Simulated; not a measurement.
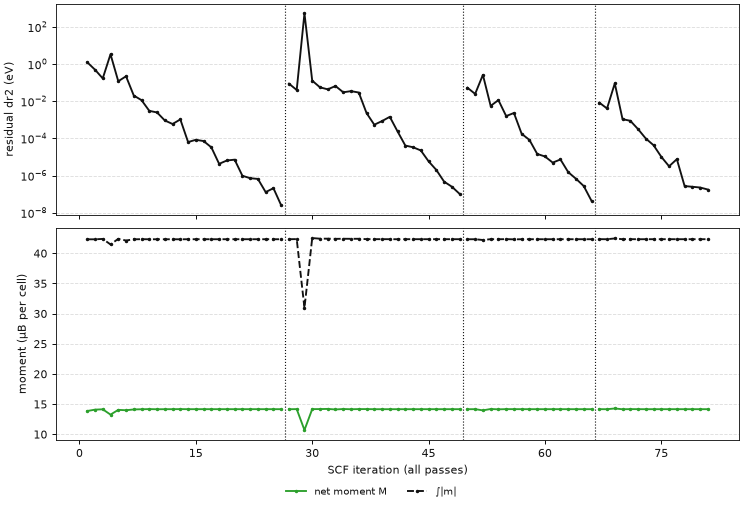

The plot shows the SCF iterations of a calculation: density residual dr2, magnetic moments. Each stretch between dotted lines is the SCF of one geometry step of a relaxation. The run starts from the density of an earlier run. dr2 is the charge part; the magnetisation has a residual of its own.

Eu5GdAg12 (18 atoms in the cell); the program, DFT PBE, scalar-relativistic, plane waves, PAW; cutoff 420 eV, 4×4×4 k-mesh, Gaussian smearing of 0.05 eV, collinear spins.

Was self-consistency reached?

Answer. It was still iterating, at step 81, when the time limit ended it. There are 4 passes, of 26, 23, 17 and 15 iterations. In pass 4 (steps counted along the axis), the residual first shoots up to about 0.09 at step 69. It is still falling at the last step (down to 1.8 × 10⁻⁷).

What happens to the magnetisation?

Answer. The net moment goes from 13.9 to 14.2 μB per cell, with excursions between 10.7 and 14.3 on the way, though in an unconverged run this needn't be final.

The PBE cell relaxation behind this (18 atoms in its input) was stopped at its time limit after 20 min of wall time on 8 threads of Arm Neoverse V1, with a peak memory of 7 GiB. The host was shared, and the program was a development build.
